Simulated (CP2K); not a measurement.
# HF (hydrogen fluoride): r2SCAN/TZV2P-MOLOPT-SCAN-GTH (core potential)

What is the vertical singlet–triplet gap of HF (hydrogen fluoride) at r2SCAN/TZV2P-MOLOPT-SCAN-GTH (core potential)? 

The results are computed with CP2K 2026.2.

3 further runs of the same task are left out: 3 that didn't finish.

**Measured values to compare with.**

NIST CCCBDB quotes, for the gas: dipole moment 1.82 D.

The results are compared with them further down.

### 1 The molecule

The species is HF (2 atoms), meant as a singlet with charge 0. As SMILES, `F`. Geometry: relaxed at PBE0-D4/def2-TZVP.

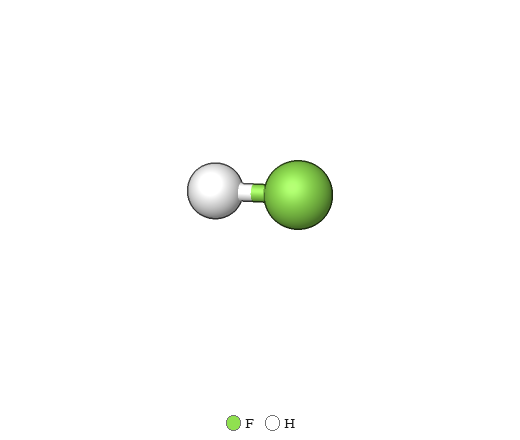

The structure, seen from a chosen angle (fluorine green, hydrogen white).

### 2 A single-point energy at r2SCAN/TZV2P-MOLOPT-SCAN-GTH (core potential)

The input, molecule.xyz:

```xyz
2

F     -0.390000     0.144600    -0.196400
H      0.390000    -0.144600     0.196400
```

The input, job.inp:

```
&FORCE_EVAL
  METHOD Quickstep
  &DFT
    BASIS_SET_FILE_NAME BASIS_MOLOPT_UZH
    POTENTIAL_FILE_NAME POTENTIAL_UZH
    &QS
      METHOD GPW
      EPS_DEFAULT 1.0E-10
    &END QS
    &MGRID
      CUTOFF 550
      REL_CUTOFF 50
      NGRIDS 4
    &END MGRID
    &POISSON
      PERIODIC NONE
      POISSON_SOLVER MULTIPOLE
    &END POISSON
    &SCF
      SCF_GUESS ATOMIC
      EPS_SCF 1.0E-06
      MAX_SCF 40
      &OT
        MINIMIZER DIIS
        PRECONDITIONER FULL_ALL
      &END OT
      &OUTER_SCF
        EPS_SCF 1.0E-06
        MAX_SCF 8
      &END OUTER_SCF
    &END SCF
    &XC
      &XC_FUNCTIONAL
        &MGGA_X_R2SCAN
        &END MGGA_X_R2SCAN
        &MGGA_C_R2SCAN
        &END MGGA_C_R2SCAN
      &END XC_FUNCTIONAL
    &END XC
    &PRINT
      &MOMENTS
        PERIODIC F
        REFERENCE COM
        MAX_MOMENT 1
      &END MOMENTS
      &MO_CUBES
        NLUMO 5
        NHOMO -1
        WRITE_CUBE F
      &END MO_CUBES
      &HIRSHFELD OFF
      &END HIRSHFELD
    &END PRINT
  &END DFT
  &SUBSYS
    &CELL
      ABC 7.8 7.3 7.4
      PERIODIC NONE
    &END CELL
    &TOPOLOGY
      COORD_FILE_NAME molecule.xyz
      COORD_FILE_FORMAT XYZ
      &CENTER_COORDINATES
      &END CENTER_COORDINATES
    &END TOPOLOGY
    &KIND F
      BASIS_SET TZV2P-MOLOPT-SCAN-GTH-q7
      POTENTIAL GTH-SCAN-q7
    &END KIND
    &KIND H
      BASIS_SET TZV2P-MOLOPT-SCAN-GTH-q1
      POTENTIAL GTH-SCAN-q1
    &END KIND
  &END SUBSYS
&END FORCE_EVAL
&GLOBAL
  PROJECT job
  RUN_TYPE ENERGY
  PRINT_LEVEL MEDIUM
&END GLOBAL
```

Launch:

```
OMP_NUM_THREADS=1 cp2k.psmp -i job.inp > job.out 2>&1
```

What it wrote, cut to the lines that bear on the results:

```text
CP2K| version string:                                       CP2K version 2026.2
[...]
 GLOBAL| Method name                                                        CP2K
[...]
 GLOBAL| Run type                                                         ENERGY
[...]
 DFT| Spin restricted Kohn-Sham (RKS) calculation                            RKS
 DFT| Multiplicity                                                             1
[...]
 DFT| Charge                                                                   0
[...]
 FUNCTIONAL| MGGA_X_R2SCAN:
[...]
 FUNCTIONAL| MGGA_C_R2SCAN:
[...]
 QS| Method:                                                                 GPW
[...]
 QS| Density cutoff [a.u.]:                                                275.0
[...]
 QS| Relative density cutoff [a.u.]:                                        25.0
[...]
                             - Atoms:                                          2
[...]
                             - Spherical basis functions:                     43
[...]
 Number of electrons:                                                          8
[...]
     1 OT DIIS     0.15E+00    1.1     0.20387291       -23.1121143526 -2.31E+01
[...]
    25 OT DIIS     0.15E+00    1.1     0.00000078       -24.8100400840 -5.06E-10
  *** SCF run converged in    25 steps ***
[...]
  Overlap energy of the core charge distribution:               0.00000001182326
  Self energy of the core charge distribution:                -66.15814513637164
  Core Hamiltonian energy:                                     18.63323528020007
  Hartree energy:                                              27.73274597087025
  Exchange-correlation energy:                                 -5.01787621053137
  Total energy:                                               -24.81004008400943
[...]
                     Mulliken Population Analysis
 #  Atom  Element  Kind  Atomic population                           Net charge
       1     F        1          7.323058                             -0.323058
       2     H        2          0.676942                              0.323058
 # Total charge                              8.000000                  0.000000
[...]
  Dipole moment [Debye]
    X=  0.1526781E+01 Y= -0.5685697E+00 Z=  0.7703439E+00  Total=      1.8021544
[...]
 WARNING : did not converge in ot_eigensolver
 number of iterations          299  exceeded maximum
 current gradient / target gradient   8.6605758877132579E-004  /    1.0000000000000001E-005
[...]
 HOMO - LUMO gap [eV] :   11.491678
 ENERGY| Total FORCE_EVAL ( QS ) energy [hartree]            -24.810040084009433
[...]
```

Wall time 32 s (1 thread of Arm Neoverse V1, shared host); peak memory 0.65 GiB.

### 3 The triplet at the same level

The input, calc.inp:

```
&FORCE_EVAL
  METHOD QUICKSTEP
  &DFT
    BASIS_SET_FILE_NAME BASIS_MOLOPT_UZH
    POTENTIAL_FILE_NAME POTENTIAL_UZH
    MULTIPLICITY 3
    LSD T
    &QS
      METHOD GPW
      EPS_DEFAULT 1.0E-10
    &END QS
    # real-space grids
    &MGRID
      CUTOFF 550
      REL_CUTOFF 50
      NGRIDS 4
    &END MGRID
    # isolated system
    &POISSON
      PERIODIC NONE
      POISSON_SOLVER MULTIPOLE
    &END POISSON
    # SCF settings
    &SCF
      SCF_GUESS ATOMIC
      EPS_SCF 1.0E-06
      MAX_SCF 40
      &OT
        MINIMIZER DIIS
        PRECONDITIONER FULL_ALL
      &END OT
      &OUTER_SCF
        EPS_SCF 1.0E-06
        MAX_SCF 10
      &END OUTER_SCF
    &END SCF
    # exchange and correlation
    &XC
      &XC_FUNCTIONAL
        &MGGA_X_R2SCAN
        &END MGGA_X_R2SCAN
        &MGGA_C_R2SCAN
        &END MGGA_C_R2SCAN
      &END XC_FUNCTIONAL
    &END XC
    &PRINT
      &MOMENTS
        PERIODIC F
        REFERENCE COM
        MAX_MOMENT 1
      &END MOMENTS
      &MO_CUBES
        NLUMO 1
        NHOMO -1
        WRITE_CUBE F
      &END MO_CUBES
      &HIRSHFELD OFF
      &END HIRSHFELD
    &END PRINT
  &END DFT
  &SUBSYS
    # vacuum box
    &CELL
      ABC 7.8 7.3 7.4
      PERIODIC NONE
    &END CELL
    &COORD
      F     -0.390000     0.144600    -0.196400
      H      0.390000    -0.144600     0.196400
    &END COORD
    &TOPOLOGY
      &CENTER_COORDINATES
      &END CENTER_COORDINATES
    &END TOPOLOGY
    &KIND F
      BASIS_SET TZV2P-MOLOPT-SCAN-GTH-q7
      POTENTIAL GTH-SCAN-q7
    &END KIND
    &KIND H
      BASIS_SET TZV2P-MOLOPT-SCAN-GTH-q1
      POTENTIAL GTH-SCAN-q1
    &END KIND
  &END SUBSYS
&END FORCE_EVAL

&GLOBAL
  PROJECT_NAME calc
  RUN_TYPE ENERGY
  PRINT_LEVEL MEDIUM
&END GLOBAL
```

Launch:

```
OMP_NUM_THREADS=1 cp2k.psmp -i calc.inp -o calc.out
```

What it wrote, cut to the lines that bear on the results:

```text
CP2K| version string:                                       CP2K version 2026.2
[...]
 GLOBAL| Method name                                                        CP2K
[...]
 GLOBAL| Run type                                                         ENERGY
[...]
 DFT| Spin unrestricted (spin-polarized) Kohn-Sham calculation               UKS
 DFT| Multiplicity                                                             3
[...]
 DFT| Charge                                                                   0
[...]
 FUNCTIONAL| MGGA_X_R2SCAN:
[...]
 FUNCTIONAL| MGGA_C_R2SCAN:
[...]
 QS| Method:                                                                 GPW
[...]
 QS| Density cutoff [a.u.]:                                                275.0
[...]
 QS| Relative density cutoff [a.u.]:                                        25.0
[...]
                             - Atoms:                                          2
[...]
                             - Spherical basis functions:                     43
[...]
 Number of electrons:                                                          5
[...]
     1 OT DIIS     0.15E+00    2.1     0.07077323       -23.3773741261 -2.34E+01
[...]
    20 OT DIIS     0.15E+00    2.4     0.00000095       -24.4288534694 -1.13E-10
  *** SCF run converged in    20 steps ***
[...]
  Overlap energy of the core charge distribution:               0.00000001182326
  Self energy of the core charge distribution:                -66.15814513637164
  Core Hamiltonian energy:                                     18.60606388850174
  Hartree energy:                                              28.05120964126944
  Exchange-correlation energy:                                 -4.92798187458932
  Total energy:                                               -24.42885346936652
[...]
                     Mulliken Population Analysis
 #  Atom  Element  Kind  Atomic population (alpha,beta) Net charge  Spin moment
       1     F        1         3.953457     2.821639     0.224903     1.131818
       2     H        2         1.046543     0.178361    -0.224903     0.868182
 # Total charge and spin        5.000000     3.000000    -0.000000     2.000000
[...]
  Dipole moment [Debye]
    X= -0.2326101E+01 Y=  0.8672545E+00 Z= -0.1175837E+01  Total=      2.7469022
[...]
 HOMO - LUMO gap [eV] :    3.377897
 ENERGY| Total FORCE_EVAL ( QS ) energy [hartree]            -24.428853469366519
[...]
```

Run time: 2.4 min. Hardware: 1 thread of Arm Neoverse V1, shared host; peak memory 0.85 GiB.

### 4 Outcome

Level: r2SCAN/TZV2P-MOLOPT-SCAN-GTH (core potential).

| quantity | value |
| --- | --- |
| singlet: total energy | -24.81004 Eh |
| singlet: dipole moment | 1.80 D |
| singlet: HOMO energy | -10.07 eV |
| singlet: LUMO energy | 1.43 eV |
| singlet: HOMO–LUMO gap | 11.49 eV |
| triplet: total energy | -24.42885 Eh |
| triplet: dipole moment | 2.75 D |
| triplet: HOMO energy (highest over α and β) | -1.33 eV |
| triplet: ⟨S²⟩ | 2.003 |
| vertical energy of the triplet above the singlet | 10.373 eV |

What this shows: At this shape the triplet lies 10.37 eV (1001 kJ/mol) above the singlet. At r2SCAN/TZV2P-MOLOPT-SCAN-GTH: The measured dipole moment is 1.82 D (NIST CCCBDB); the computed value is 0.02 D (1.0 %) too low.
